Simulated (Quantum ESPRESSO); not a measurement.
# CaH₂O₂ seen along its three axes

Portlandite (CaH₂O₂), trigonal, space group P3̄m1 (No. 164); a = 3.588 Å and c = 4.826 Å. The picture shows the structure after relaxing cell and atoms with vdW-DF2 in Quantum ESPRESSO.

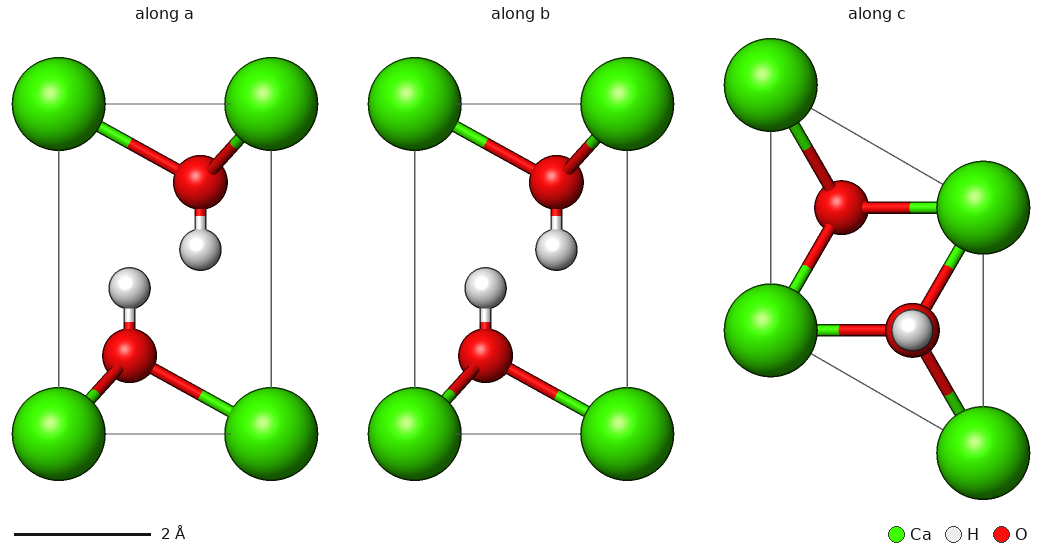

Down c the outline of the cell is a rhombus with angles of 60° and 120°, 3.59 Å on a side. The other two views show the cell's height c = 4.83 Å.

Atoms that lie behind one another merge in such a view: the 12 balls drawn show at 8 places down a, 8 places down b and 6 places down c.

Measured cost: 2.3 min on 4 MPI ranks of Arm Neoverse V1, shared host (Quantum ESPRESSO's pw.x, cell relaxation, rev-vdW-DF2, CaH2O2, 5 atoms, k-mesh 6×6×4, cutoff 612.3 eV).

[This study's Quantum ESPRESSO runs used version 7.5.]
